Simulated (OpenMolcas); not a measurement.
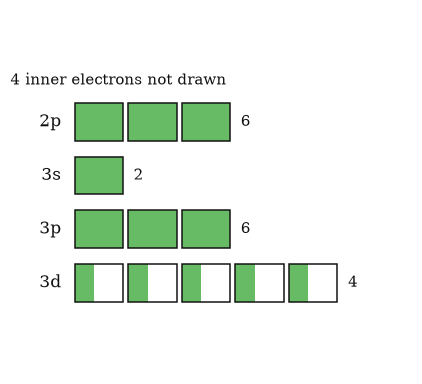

The outer shells of the leading configuration of the lowest level: a box for each of the 2l + 1 orbitals, shaded by the share of the shell that is filled, with the electron count at the right.

**Multiconfigurational calculation: Mn³⁺ (part 1 of 2)**

Mn³⁺, among 6 point charges of −2.2 e at 2 Å, octahedron (Oh), whose field is part of the energies. Computed at this level: state-averaged CASSCF, active space 4 electrons in the shell 3d, basis ANO-RCC-VDZP, DKH2 scalar Hamiltonian, spin-orbit coupling by RASSI with atomic mean-field integrals (OpenMolcas).

## The input
```
&GATEWAY
Coord
1

Mn 0.0 0.0 0.0
Basis=ANO-RCC-VDZP
Group=XYZ
NoMove
AngMom=0.0 0.0 0.0
AMFI
XField
3 Angstrom 0
2.000000 0.000000 0.000000 -2.200000
0.000000 2.000000 0.000000 -2.200000
0.000000 0.000000 2.000000 -2.200000
&SEWARD
&RASSCF
FileOrb=start.orb
Symmetry=1
Spin=5
nActEl=4 0 0
Inactive=3 6
Ras2=5 0
CIRoot=5 5 1
SDav=5
CIMx=300
Iter=120 100
PrWF=0.3
OrbListing=Nothing
MaxOrb=0
>>> COPY $Project.JobIph JOB001
&RASSCF
FileOrb=start.orb
Symmetry=1
Spin=3
nActEl=4 0 0
Inactive=3 6
Ras2=5 0
CIRoot=45 45 1
SDav=45
CIMx=300
Iter=120 100
PrWF=0.3
OrbListing=Nothing
MaxOrb=0
>>> COPY $Project.JobIph JOB002
&RASSCF
FileOrb=start.orb
Symmetry=1
Spin=1
nActEl=4 0 0
Inactive=3 6
Ras2=5 0
CIRoot=50 50 1
SDav=50
CIMx=300
Iter=120 100
PrWF=0.3
OrbListing=Nothing
MaxOrb=0
>>> COPY $Project.JobIph JOB003
&RASSI
NrOfJobIphs=3 5 45 50
1 2 3 4 5
1 2 3 4 5 6 7 8 9 10 11 12 13 14 15 16 17 18 19 20 21 22 23 24 25 26 27
28 29 30 31 32 33 34 35 36 37 38 39 40 41 42 43 44 45
1 2 3 4 5 6 7 8 9 10 11 12 13 14 15 16 17 18 19 20 21 22 23 24 25 26 27
28 29 30 31 32 33 34 35 36 37 38 39 40 41 42 43 44 45 46 47 48 49 50
IphNames
JOB001
JOB002
JOB003
EJob
SpinOrbit
DIPRint=1.0
SOCoupling=1000.0
Subsets=2
Property=9
'ANGMOM' 1 'ANGMOM' 2 'ANGMOM' 3 'MLTPL  1' 1 'MLTPL  1' 2 'MLTPL  1' 3
'AMFI' 1 'AMFI' 2 'AMFI' 3
SOProperty=3
'ANGMOM' 1 'ANGMOM' 2 'ANGMOM' 3
```

The file start.orb holds starting orbitals from an earlier step. A driver script formed the levels outside the program, from RASSI's spin-orbit matrix and the active-space energies, averaged over the components of each term or state.

Hardware: 1 thread of Arm Neoverse V2, 24 GiB of memory available, shared host.

Command:
```bash
OMP_NUM_THREADS=1 MOLCAS_MEM=1689 MOLCAS_PROJECT=a pymolcas a.inp > a.log  # once for each step of the input, in one work folder
```

## The program's output (extracts)
```
--- SEWARD ---
Basis set label: MN.ANO-RCC...5S4P2D1F.

      Electronic valence basis set:
      ------------------
      Associated Effective Charge  25.000000 au
      Associated Actual Charge     25.000000 au
      Nuclear Model: Point charge

      Shell  nPrim  nBasis  Cartesian Spherical Contaminant
         s      21       5        X
         p      15       4        X
         d      10       2                 X
         f       6       1                 X
                  Relativistic Douglas-Kroll-Hess integrals:
                    - DKH order of Hamiltonian: 2
                    - DKH order of Properties : 0
                  Atomic mean-field integrals
--- RASSCF ---
Wave function specifications:
      -----------------------------

      Number of closed shell electrons          18
      Number of electrons in active shells       4
      Max number of holes in RAS1 space          0
      Max nr of electrons in RAS3 space          0
      Number of inactive orbitals                9
      Number of active orbitals                  5
      Number of secondary orbitals              20
      Spin quantum number                      2.0
      State symmetry                             1
Orbital specifications:
      -----------------------

      Symmetry species                           1   2
                                                ag  au
      Frozen orbitals                            0   0
      Inactive orbitals                          3   6
      Active orbitals                            5   0
      RAS1 orbitals                              0   0
      RAS2 orbitals                              5   0
      RAS3 orbitals                              0   0
      Secondary orbitals                         7  13
      Deleted orbitals                           0   0
      Number of basis functions                 15  19
      Number of CSFs                             5
      Number of root(s) required                 5
      Iter CI   SX   CI       RASSCF       Energy    max ROT     max BLB   max BLB  Level Ln srch  Step   QN
          iter iter root      energy       change     param      element    value   shift minimum  type update
 Nr of preliminary CI iterations:   1
      Total energies have been shifted. Add                -1000.00 au
        1   1    5    0  -165.70628876    0.00E+00  -1.71E-01*   5  11 2 -3.33E-01*  0.19   0.00    SX    NO
        2   1    5    0  -165.86630669   -1.60E-01*  3.93E-02    6  12 2  2.02E-01*  0.44   0.00    SX    NO
        3   1    5    0  -165.88178021   -1.55E-02*  1.55E-02    6  12 2 -3.91E-02*  0.35   0.00    SX    NO
        4   1    5    0  -165.88313300   -1.35E-03* -4.70E-03    6  12 2  1.89E-02*  0.38   0.00    SX    NO
        5   1    4    0  -165.88329765   -1.65E-04* -1.28E-03    6  12 2 -5.39E-03*  0.37   0.75    QN   YES
        6   1    4    0  -165.88331894   -2.13E-05*  6.18E-05    6  12 2  1.34E-04*  0.38   1.01    QN   YES
        7   1    3    0  -165.88331897   -2.87E-08* -1.44E-05    5  11 2  3.85E-05   0.38   1.28    QN   YES
        8   1    2    0  -165.88331897   -1.53E-09  -3.27E-07    4   7 2 -1.03E-06   0.38   1.00    QN   YES
      Convergence after  8 iterations
        9   1    2    0  -165.88331897   -1.36E-12  -3.27E-07    4   7 2 -1.78E-07   0.38   1.00    QN   YES
      Natural orbitals and occupation numbers for root  1
      sym 1:   1.000000   1.000000  -0.000000   1.000000   1.000000
      Natural orbitals and occupation numbers for root  2
      sym 1:   1.000000   1.000000   1.000000   0.000000   1.000000
      Natural orbitals and occupation numbers for root  3
      sym 1:   1.000000   1.000000   1.000000   0.000000   1.000000
::    RASSCF root number  1 Total energy:  -1165.89400609
::    RASSCF root number  2 Total energy:  -1165.89400609
::    RASSCF root number  3 Total energy:  -1165.87619423
::    RASSCF root number  4 Total energy:  -1165.87619423
::    RASSCF root number  5 Total energy:  -1165.87619423
--- RASSCF ---
Wave function specifications:
      -----------------------------

      Number of closed shell electrons          18
      Number of electrons in active shells       4
      Max number of holes in RAS1 space          0
      Max nr of electrons in RAS3 space          0
      Number of inactive orbitals                9
      Number of active orbitals                  5
      Number of secondary orbitals              20
      Spin quantum number                      1.0
      State symmetry                             1
Orbital specifications:
      -----------------------

      Symmetry species                           1   2
                                                ag  au
      Frozen orbitals                            0   0
      Inactive orbitals                          3   6
      Active orbitals                            5   0
      RAS1 orbitals                              0   0
      RAS2 orbitals                              5   0
      RAS3 orbitals                              0   0
      Secondary orbitals                         7  13
      Deleted orbitals                           0   0
      Number of basis functions                 15  19
      Number of CSFs                            45
      Number of root(s) required                45
      Iter CI   SX   CI       RASSCF       Energy    max ROT     max BLB   max BLB  Level Ln srch  Step   QN
          iter iter root      energy       change     param      element    value   shift minimum  type update
 Nr of preliminary CI iterations:   1
      Total energies have been shifted. Add                -1000.00 au
        1   1    4    0  -165.71939286    0.00E+00  -1.51E-02    4  11 1 -1.79E-02*  0.37   0.00    SX    NO
        2   1    5    0  -165.72056255   -1.17E-03*  1.57E-03    6  10 2 -1.70E-02*  0.35   0.00    SX    NO
        3   1    4    0  -165.72065989   -9.73E-05*  1.50E-03    6  10 2  2.18E-03*  0.36   0.00    SX    NO
        4   1    4    0  -165.72066979   -9.90E-06*  2.97E-04    6  10 2 -1.69E-03*  0.35   0.00    SX    NO
        5   1    4    0  -165.72067090   -1.12E-06* -1.23E-04    6  10 2  3.94E-04*  0.35   0.76    QN   YES
        6   1    3    0  -165.72067106   -1.53E-07*  1.32E-05    6  10 2 -2.22E-05   0.35   1.03    QN   YES
        7   1    3    0  -165.72067106   -1.38E-09   2.29E-06    6  10 2 -6.97E-06   0.35   1.20    QN   YES
      Convergence after  7 iterations
        8   1    3    0  -165.72067106   -5.25E-11   2.29E-06    6   7 2  1.34E-07   0.35   1.20    QN   YES
      Natural orbitals and occupation numbers for root  1
      sym 1:   0.999310   0.230502   0.077281   0.998954   1.693954
      Natural orbitals and occupation numbers for root  2
      sym 1:   0.998656   0.229908   0.077525   1.694438   0.999473
      Natural orbitals and occupation numbers for root  3
      sym 1:   1.694274   0.077441   0.230110   0.998617   0.999557
::    RASSCF root number  1 Total energy:  -1165.79655191
::    RASSCF root number  2 Total energy:  -1165.79655191
::    RASSCF root number  3 Total energy:  -1165.79655191
::    RASSCF root number  4 Total energy:  -1165.78568014
::    RASSCF root number  5 Total energy:  -1165.78568014
::    RASSCF root number  6 Total energy:  -1165.78035938
::    RASSCF root number  7 Total energy:  -1165.78035938
::    RASSCF root number  8 Total energy:  -1165.78035938
::    RASSCF root number  9 Total energy:  -1165.77914249
::    RASSCF root number 10 Total energy:  -1165.77914249
::    RASSCF root number 11 Total energy:  -1165.77914249
::    RASSCF root number 12 Total energy:  -1165.77013557
::    RASSCF root number 13 Total energy:  -1165.76479413
::    RASSCF root number 14 Total energy:  -1165.76479413
::    RASSCF root number 15 Total energy:  -1165.76479413
::    RASSCF root number 16 Total energy:  -1165.76162096
::    RASSCF root number 17 Total energy:  -1165.75956159
::    RASSCF root number 18 Total energy:  -1165.75956159
::    RASSCF root number 19 Total energy:  -1165.75956159
::    RASSCF root number 20 Total energy:  -1165.75180077
::    RASSCF root number 21 Total energy:  -1165.75180077
::    RASSCF root number 22 Total energy:  -1165.74914258
::    RASSCF root number 23 Total energy:  -1165.74914258
::    RASSCF root number 24 Total energy:  -1165.74914258
::    RASSCF root number 25 Total energy:  -1165.74167541
::    RASSCF root number 26 Total energy:  -1165.74167541
::    RASSCF root number 27 Total energy:  -1165.74167541
::    RASSCF root number 28 Total energy:  -1165.73578376
::    RASSCF root number 29 Total energy:  -1165.73578376
::    RASSCF root number 30 Total energy:  -1165.73578376
--- RASSCF ---
Wave function specifications:
      -----------------------------

      Number of closed shell electrons          18
      Number of electrons in active shells       4
      Max number of holes in RAS1 space          0
      Max nr of electrons in RAS3 space          0
      Number of inactive orbitals                9
      Number of active orbitals                  5
      Number of secondary orbitals              20
      Spin quantum number                      0.0
      State symmetry                             1
Orbital specifications:
      -----------------------

      Symmetry species                           1   2
                                                ag  au
      Frozen orbitals                            0   0
      Inactive orbitals                          3   6
      Active orbitals                            5   0
      RAS1 orbitals                              0   0
      RAS2 orbitals                              5   0
      RAS3 orbitals                              0   0
      Secondary orbitals                         7  13
      Deleted orbitals                           0   0
      Number of basis functions                 15  19
      Number of CSFs                            50
      Number of root(s) required                50
      Iter CI   SX   CI       RASSCF       Energy    max ROT     max BLB   max BLB  Level Ln srch  Step   QN
          iter iter root      energy       change     param      element    value   shift minimum  type update
 Nr of preliminary CI iterations:   1
      Total energies have been shifted. Add                -1000.00 au
        1   1    3    0  -165.63998791    0.00E+00   7.51E-03    4  11 1 -8.86E-03*  0.35   0.00    SX    NO
        2   1    4    0  -165.64028070   -2.93E-04* -8.70E-04    6  10 2 -8.71E-03*  0.34   0.00    SX    NO
        3   1    4    0  -165.64030610   -2.54E-05* -7.76E-04    6  10 2  1.23E-03*  0.34   0.00    SX    NO
        4   1    4    0  -165.64030882   -2.72E-06*  1.72E-04    6  10 2 -9.01E-04*  0.34   0.00    SX    NO
        5   1    4    0  -165.64030914   -3.25E-07* -6.67E-05    6  10 2  2.27E-04*  0.34   0.75    QN   YES
        6   1    3    0  -165.64030919   -4.75E-08*  5.93E-06    6  10 2 -1.19E-05   0.34   1.03    QN   YES
        7   1    3    0  -165.64030919   -3.32E-10   1.13E-06    6  10 2 -3.61E-06   0.34   1.22    QN   YES
      Convergence after  7 iterations
        8   1    3    0  -165.64030919   -1.32E-11   1.13E-06    6   7 2  5.67E-08   0.34   1.22    QN   YES
      Natural orbitals and occupation numbers for root  1
      sym 1:   1.061867   0.181848   0.119027   0.920029   1.717229
      Natural orbitals and occupation numbers for root  2
      sym 1:   1.710404   0.142841   0.117798   0.713846   1.315111
      Natural orbitals and occupation numbers for root  3
      sym 1:   1.231496   0.146310   0.111043   1.740139   0.771012
::    RASSCF root number  1 Total energy:  -1165.74386190
::    RASSCF root number  2 Total energy:  -1165.74386190
::    RASSCF root number  3 Total energy:  -1165.74386190
::    RASSCF root number  4 Total energy:  -1165.74278707
::    RASSCF root number  5 Total energy:  -1165.74278707
::    RASSCF root number  6 Total energy:  -1165.73278420
::    RASSCF root number  7 Total energy:  -1165.73027630
::    RASSCF root number  8 Total energy:  -1165.73027630
::    RASSCF root number  9 Total energy:  -1165.73027630
::    RASSCF root number 10 Total energy:  -1165.72978532
::    RASSCF root number 11 Total energy:  -1165.72648895
::    RASSCF root number 12 Total energy:  -1165.72648895
::    RASSCF root number 13 Total energy:  -1165.72648895
::    RASSCF root number 14 Total energy:  -1165.71471425
::    RASSCF root number 15 Total energy:  -1165.71471425
::    RASSCF root number 16 Total energy:  -1165.71471425
::    RASSCF root number 17 Total energy:  -1165.71081607
::    RASSCF root number 18 Total energy:  -1165.71081607
::    RASSCF root number 19 Total energy:  -1165.69784121
::    RASSCF root number 20 Total energy:  -1165.69479658
::    RASSCF root number 21 Total energy:  -1165.69479658
::    RASSCF root number 22 Total energy:  -1165.69479658
::    RASSCF root number 23 Total energy:  -1165.68706979
::    RASSCF root number 24 Total energy:  -1165.68706979
::    RASSCF root number 25 Total energy:  -1165.66980468
::    RASSCF root number 26 Total energy:  -1165.66582412
::    RASSCF root number 27 Total energy:  -1165.66582412
::    RASSCF root number 28 Total energy:  -1165.66582412
::    RASSCF root number 29 Total energy:  -1165.64301168
::    RASSCF root number 30 Total energy:  -1165.64301168
```

(Continued in part 2.) Outcome of the run: converged.

Time and hardware: the OpenMolcas run behind this took 19 s of wall time on one thread of Arm Neoverse V2. The machine was shared with other jobs, which can slow a run.
